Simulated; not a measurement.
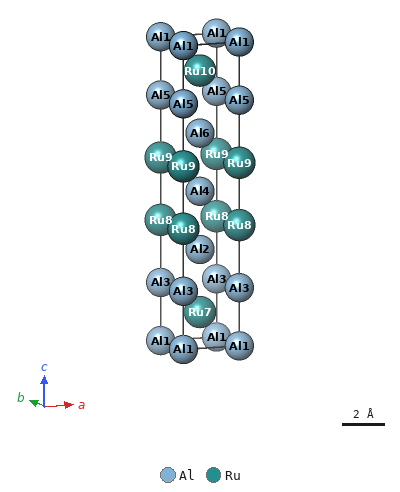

*The input geometry (spheres-only view of the cell of the calculation, seen slightly off an axis; atoms are numbered from 1 in the order of the input).*

Run report: Al₃Ru₂, single-point calculation

System: Al₃Ru₂ (10 atoms in the cell).
Method: DFT, PBEsol, plane waves, PAW, no spin polarisation.

The structure derives from a Materials Project entry. Figures and captions count atoms from 1; the log counts them from 0 in places.

Log
```
Engine: dft, x86_64-unknown-linux-gnu
Pseudopotentials: kind: paw
Pseudopotential: Al, paw, valence charge 3, recommended cutoff 420 eV (normal), Al.paw
Pseudopotential: Ru, paw, valence charge 16, recommended cutoff 420 eV (normal), Ru.paw
Functional definition: PBEsol
  exchange = pbesol_x
  correlation = pbesol_c
Crystal: 10 atoms, lattice volume = 128.906 Å³
Basis set: ecut = 420 eV, 2471 PW (Γ), exchange–correlation on 80×80×400 points (8 copies of the dense FFT grid, shifted against one another)
Bands: 51, of which v1, the nominal top of the filled ones, is band 41 counted from 1 (40 counted from 0)
Symmetry: 32 space group operations
Space group: I4/mmm (ITA 139), of the structure as read, at distance tolerance 5.1e-5 Å
k-points: 84 of 576
Non-local potential: Al, projectors of the file, l = 0: 2, l = 1: 2, l = 2: 1
Non-local potential: Ru, projectors of the file, l = 0: 3, l = 1: 2, l = 2: 2, l = 3: 1
PAW form: soft (Blöchl's): semilocal exchange-correlation on the pseudo side does not see the compensation charge
PAW frozen core: Al, regenerated for the run's functional, and the local potential with it (the file was generated under x = pbe(κ = 0.804, μ = 0.2195149727645171), c = pbe(β = 0.06672455060314922))
PAW frozen core: Ru, regenerated for the run's functional, and the local potential with it (the file was generated under x = pbe(κ = 0.804, μ = 0.2195149727645171), c = pbe(β = 0.06672455060314922))
PAW one-centre angular grid: Al, 110 points (default); XC on 64 Gauss nodes
PAW one-centre angular grid: Ru, 590 points (default); XC on 64 Gauss nodes
Initial density: superposition of atomic densities (neutral atoms: chi_scale 0, normalization atom), corrected by the library's trained network
Initial wavefunctions: pseudopotential atomic-orbital guess
Functional: x = pbesol(κ = 0.804, μ = 0.12345679012345678), c = pbesol(β = 0.046)
SCF iter   1: F=—  HF=-26419.399289 eV  |F-HF|=—  |Δ(HF+E_count)|=         —  Δρ=4.88e-3  dr2=3.89e-2  ethr=1.77e-3  ⟨swp⟩=7.0  Hψ=16647  notcnv=0  defer=38
preconditioner: auto → Kerker (q_TF=auto, 2.530 Å⁻¹)  [metal: Δε(μ)=0.029 eV  Ē_g=6.628 eV  σ=0.100 eV  W_gap=0.16  n_scr=40 (ndim 8)  ℏωp=23.1 eV  f_vac=0.000  D(μ)=2.92/eV (n_scr^D=8)]
SCF iter   2: F=—  HF=-26419.393249 eV  |F-HF|=—  |Δ(HF+E_count)|=   6.04e-3  Δρ=2.53e-3  dr2=1.30e-2  ethr=4.75e-5  ⟨swp⟩=1.0  Hψ=4982  notcnv=0  defer=57
SCF iter   3: F=—  HF=-26419.391149 eV  |F-HF|=—  |Δ(HF+E_count)|=   2.10e-3  Δρ=3.94e-4  dr2=3.65e-4  ethr=1.58e-5  ⟨swp⟩=2.0  Hψ=5494  notcnv=0  defer=57
SCF iter   4: F=—  HF=-26419.391077 eV  |F-HF|=—  |Δ(HF+E_count)|=   7.23e-5  Δρ=1.06e-4  dr2=4.05e-5  ethr=4.46e-7  ⟨swp⟩=2.0  Hψ=7012  notcnv=0  defer=57
SCF iter   5: F=—  HF=-26419.391071 eV  |F-HF|=—  |Δ(HF+E_count)|=   5.68e-6  Δρ=3.49e-5  dr2=3.43e-6  ethr=4.94e-8  ⟨swp⟩=2.1  Hψ=5888  notcnv=0  defer=57
iter 6 met the thresholds in force, and the SCF goes on for the forces or the stress (scf.convergence.dr2_threshold)
SCF iter   6: F=-26419.391071 eV  HF=-26419.391071 eV  |F-HF|=2.73e-8  |Δ(HF+E_count)|=   7.62e-7  Δρ=8.66e-6  dr2=5.54e-8  ethr=1.22e-10  ⟨swp⟩=9.5  Hψ=21481  notcnv=0
SCF iter   7: F=—  HF=-26419.391071 eV  |F-HF|=—  |Δ(HF+E_count)|=   1.36e-8  Δρ=1.30e-6  dr2=1.87e-9  ethr=6.75e-11  ⟨swp⟩=2.1  Hψ=6708  notcnv=0
SCF iter   8: F=—  HF=-26419.391071 eV  |F-HF|=—  |Δ(HF+E_count)|=  3.89e-10  Δρ=3.76e-7  dr2=1.83e-10  ethr=2.28e-12  ⟨swp⟩=2.2  Hψ=6952  notcnv=0
SCF iter   9: F=-26419.391071 eV  HF=-26419.391071 eV  |F-HF|=3.64e-12  |Δ(HF+E_count)|=  3.64e-11  Δρ=7.16e-8  dr2=5.04e-12  ethr=1.00e-12  ⟨swp⟩=4.0  Hψ=14067  notcnv=0
SCF 1 converged in 9 iterations: F = -26419.391071 eV  dr2 = 5.04e-12
  greatest PAW one-centre occupation: 0.999 electrons in one spin orbital (limit 2), on the Ru atom at site 9 (counted from 0), in its partial waves of l = 0
SCF converged after 9 iterations
Free energy (F): -26419.391071 eV
Harris-Foulkes:  -26419.391071 eV  (|F-HF|=3.64e-12)
Internal energy: -26419.376582 eV  (E = F + TS)
E sigma→0 (E₀):  -26419.383826 eV
Entropy (-TS):   -0.014489 eV (-1.449 meV/atom)
Fermi energy:    15.625129 eV
--- Per-component energies (eV) ---
  E_band       = -469.393058
  E_kinetic    = 2238.734987
  E_local      = -8348.201644  (includes V_loc(G=0)·N_el)
  E_nonlocal   = 1448.841754
  E_hartree    = 3130.788767
  E_xc         = -1010.309630
  E_vxc        = -1150.460124  (∫ρ·V_xc dr)
  E_paw        = -16332.828010  (= ΣΔE_a)
  E_vpaw       = -919.885709  (= ΣTr[D̂ρ^β])
  E_aug_tail   = 0.000043  (compensation charges beyond the density's cutoff)
  E_ewald      = -7547.530867
  E_core_change = 1.128018  (= ΣΔE_core)
  E_smearing   = -0.014489  (= −TS)
  E_closure    = 0.000000  (closes the sum)
  Σ components = -26419.391071   (vs F -26419.391071, Δ=0.00e0)
--- Forces (eV/Å), atoms counted from 1 ---
  atom   1  Al    -0.00000000     0.00000000     0.00000000
  atom   2  Al    -0.00000000    -0.00000000     0.00021725
  atom   3  Al     0.00000000     0.00000000    -0.00021725
  atom   4  Al    -0.00000000     0.00000000     0.00000000
  atom   5  Al    -0.00000000    -0.00000000     0.00021725
  atom   6  Al     0.00000000     0.00000000    -0.00021725
  atom   7  Ru     0.00000000     0.00000000     0.00027485
  atom   8  Ru    -0.00000000     0.00000000    -0.00027485
  atom   9  Ru     0.00000000     0.00000000     0.00027485
  atom  10  Ru    -0.00000000     0.00000000    -0.00027485
  max |Σ_I F_I| component: 5.35e-19 eV/Å
--- Stress (GPa, compression-positive) ---
       16.863345      -0.000000       0.000000
       -0.000000      16.863345       0.000000
        0.000000       0.000000       0.003220
  P = ⅓ Tr σ = 11.2433 GPa (112.433 kbar)
--- Band table (eV; the first three rows and the last of 84) ---
  k-point 0: bands = ["-56.2108", "-56.2108", "-56.2052", "-56.2051", "-26.3613", "-26.3604", "-26.2784", "-26.2774", "-26.1884", "-26.1884", "-26.1884", "-26.1884", "-26.1820", "-26.1820", "-26.1820", "-26.1820", "4.8863", "5.2859", "6.1478", "7.6132", "7.9455", "9.7315", "10.8844", "11.3719", "11.6979", "11.7498", "12.0174", "12.0787", "12.7317", "13.1076", "14.1602", "14.1602", "14.2817", "14.2817", "14.8494", "14.8494", "15.0283", "15.0283", "15.7368", "15.7434", "15.8346", "15.8415", "17.3612", "18.4111", "18.7367", "20.7221", "20.9945", "20.9945", "21.5067", "21.8549", "21.8549"]
  k-point 1: bands = ["-56.2108", "-56.2108", "-56.2052", "-56.2051", "-26.3612", "-26.3605", "-26.2783", "-26.2776", "-26.1884", "-26.1884", "-26.1884", "-26.1884", "-26.1820", "-26.1820", "-26.1820", "-26.1820", "4.9261", "5.1942", "6.3182", "7.1940", "8.3981", "9.4895", "11.0148", "11.3331", "11.7044", "11.7408", "12.0278", "12.0708", "12.7862", "13.0530", "14.1750", "14.1750", "14.2598", "14.2598", "14.8795", "14.8795", "15.0050", "15.0050", "15.7377", "15.7424", "15.8357", "15.8405", "17.4295", "18.0128", "19.2518", "20.4907", "21.0731", "21.0731", "21.5571", "21.6224", "21.6224"]
  k-point 2: bands = ["-56.2108", "-56.2108", "-56.2052", "-56.2052", "-26.3608", "-26.3608", "-26.2779", "-26.2779", "-26.1884", "-26.1884", "-26.1884", "-26.1884", "-26.1820", "-26.1820", "-26.1820", "-26.1820", "5.0389", "5.0389", "6.7064", "6.7064", "8.9784", "8.9784", "11.2110", "11.2110", "11.7214", "11.7214", "12.0505", "12.0505", "12.9196", "12.9196", "14.2140", "14.2140", "14.2140", "14.2140", "14.9455", "14.9455", "14.9455", "14.9455", "15.7400", "15.7400", "15.8382", "15.8382", "17.6430", "17.6430", "19.9274", "19.9274", "21.2972", "21.2972", "21.2972", "21.2972", "21.6938"]
  k-point 83: bands = ["-56.1701", "-56.1701", "-56.1647", "-56.1647", "-26.4163", "-26.4163", "-26.4163", "-26.4163", "-26.4077", "-26.4077", "-26.4077", "-26.4077", "-26.3029", "-26.3029", "-26.2268", "-26.2268", "9.2815", "9.2815", "9.8479", "9.8479", "10.8728", "10.8728", "10.8728", "10.8728", "12.0173", "12.0173", "12.0173", "12.0173", "12.7340", "12.7340", "13.8742", "13.8742", "14.2114", "14.2114", "14.2114", "14.2114", "16.2540", "16.2540", "16.9458", "16.9458", "16.9458", "16.9458", "17.1909", "17.1909", "17.2250", "17.2250", "17.5478", "17.5478", "19.7414", "19.7414", "19.8197"]
```

This output came from the following input.

Input
```yaml
crystal:
  lattice:
    - [2.9350614723, 0.0, 0.0]
    - [0.0, 2.9350614723, 0.0]
    - [0.0, 0.0, 14.9636482983]
  atoms:
    - { symbol: Al, position: [0.0, 0.0, 0.0] }
    - { symbol: Al, position: [0.5, 0.5, 0.3085136982] }
    - { symbol: Al, position: [0.0, 0.0, 0.1914863018] }
    - { symbol: Al, position: [0.5, 0.5, 0.5] }
    - { symbol: Al, position: [0.0, 0.0, 0.8085136982] }
    - { symbol: Al, position: [0.5, 0.5, 0.6914863018] }
    - { symbol: Ru, position: [0.5, 0.5, 0.1026070608] }
    - { symbol: Ru, position: [0.0, 0.0, 0.3973929392] }
    - { symbol: Ru, position: [0.0, 0.0, 0.6026070608] }
    - { symbol: Ru, position: [0.5, 0.5, 0.8973929392] }
basis:
  ecutrho_ratio: 12
kpoints:
  mp_grid: { grid: [12, 12, 4] }
hamiltonian:
  xc: pbesol
scf:
  occupations: { method: gaussian, width: 0.1 }
output:
  forces: true
  eigenvalues: true
  stress: true
accuracy: high
```

Run as:
```bash
dft run input.yaml --threads 1 --pin off --max-ram 2560MiB --backend cpu --events-out ev --progress --plain --runs-dir out
```

Summary

- outcome: converged
- space group (tolerance 0.01 Å): I4/mmm (139)
- electrons treated: 82
- free energy: −26419.3911 eV
- Fermi energy: 15.625 eV
- gap on the k-point mesh: none (metallic)
- pressure: 11.24 GPa
- largest force (length of the vector): under 0.001 eV/Å
- hardware: 1 thread of Intel Xeon (Sapphire Rapids), 64 GiB of memory available, shared host
- wall time: 32 s
- peak memory: 0.92 GiB

Notes

Settings chosen away from the usual ones: basis.ecutrho_ratio set to 12; accuracy set to high; basis.ecutwfc removed.
